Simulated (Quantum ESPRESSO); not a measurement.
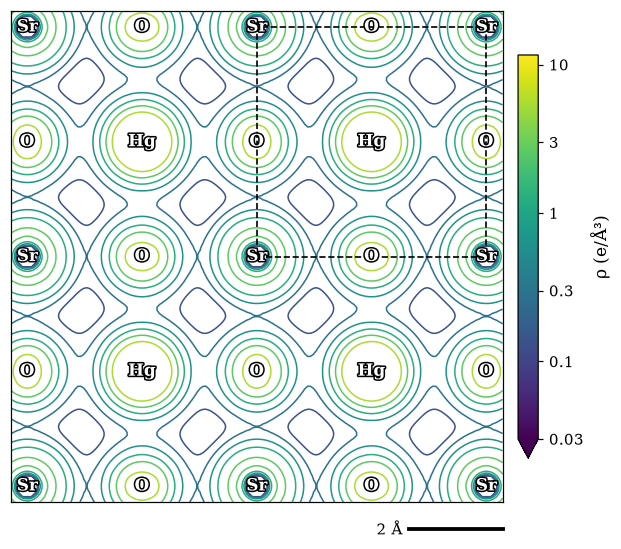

Figure 1: SrHg3O4. Valence charge density (pseudo) on the (010) plane of the conventional cell.

Space group Pm-3m; a generated structure, not necessarily the stable one; computed pressure about 4 GPa in this cell.

Computed with Quantum ESPRESSO 7.5, Kohn-Sham DFT of a periodic cell, PBE, SSSP 1.3 efficiency PBE.

The density is the valence pseudo-density of a pseudopotential calculation; it isn't the true density close to the nuclei.

### Describe what can be read from this map.

- The plane passes through Sr, Hg and O nuclei.
- Sr–O (2.46 Å): ρ is about 0.29 e/Å³ halfway.
- Hg–O (2.46 Å): the density is about 0.36 e/Å³ at the midpoint.
- Between the atoms the lowest density in this plane is 0.07 e/Å³.

Timing: the PBE single point behind this (8 atoms in its input) took 1.9 min of wall time on one thread of Intel Xeon Platinum 8488C (Sapphire Rapids). The host was shared with other jobs, which can slow a run.
